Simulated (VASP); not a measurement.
# ZnSe and HgSe side by side

ZnSe and HgSe in one structure type (F4̄3m), both from a TB-mBJ calculation by VASP. They differ in one element alone, Zn and Hg, which stand in one column of the periodic table. Each panel has its zero at its own valence-band top.

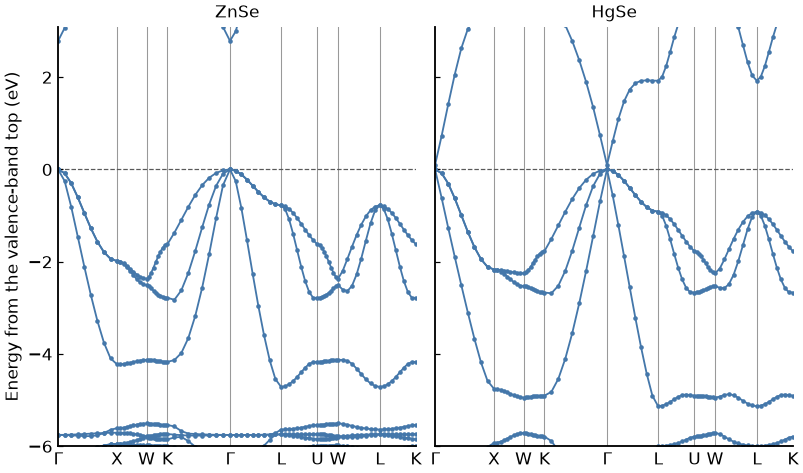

| compound | a (Å) | gap on the path (eV) | kind | valence top | conduction bottom |
| --- | --- | --- | --- | --- | --- |
| ZnSe | 5.67 | 2.79 | direct | Γ | Γ |
| HgSe | 6.07 | 0.10 | direct | Γ | Γ |

From ZnSe to HgSe the gap falls, from 2.79 to 0.10 eV. Both gaps are direct on this path. Spin–orbit coupling is left out, which matters most for the heaviest of them.

What the underlying runs cost (VASP, SCF and bands, TB-mBJ, 2 atoms, k-mesh 6×6×6, cutoff 350 eV), on shared hosts:

| formula | hardware | wall time |
| --- | --- | --- |
| ZnSe | 4 MPI ranks of Intel Xeon 6975P-C (Granite Rapids) | 11 s |
| HgSe | 4 MPI ranks of AMD EPYC 7R43 (Zen 3) | 29 s |
